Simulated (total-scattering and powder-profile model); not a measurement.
# LiFeF₃: one structure, two pair distribution functions

LiFeF₃ in the orthorhombic space group Pccn, with a = 4.991 Å, b = 8.720 Å and c = 10.590 Å (computed by DFT). Both functions were computed from this structure, cut at Q = 30 Å⁻¹.

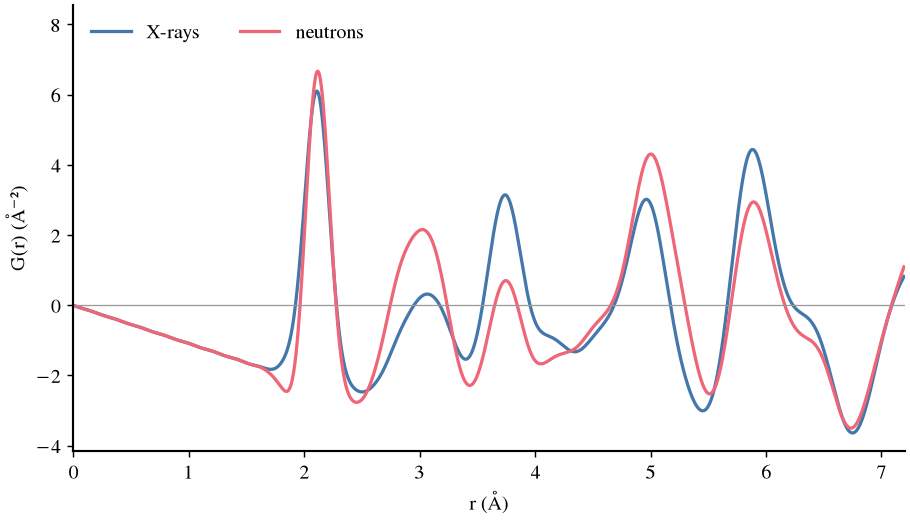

Every pair of atoms contributes at the same distance to both curves, but not with the same weight, since it counts by the product of what both atoms scatter. Fe–Fe pairs, nearest at 3.27 Å, have a weight of 5.39 with X-rays and 3.72 with neutrons (1 would be a pair of average scatterers). X-rays weigh atoms by their electrons (Fe 26, F 9 and Li 3), neutrons by nuclear scattering lengths (Fe 9.4 fm, F 5.7 fm and Li −1.9 fm). The run says nothing on whether this crystal structure is the stable one.
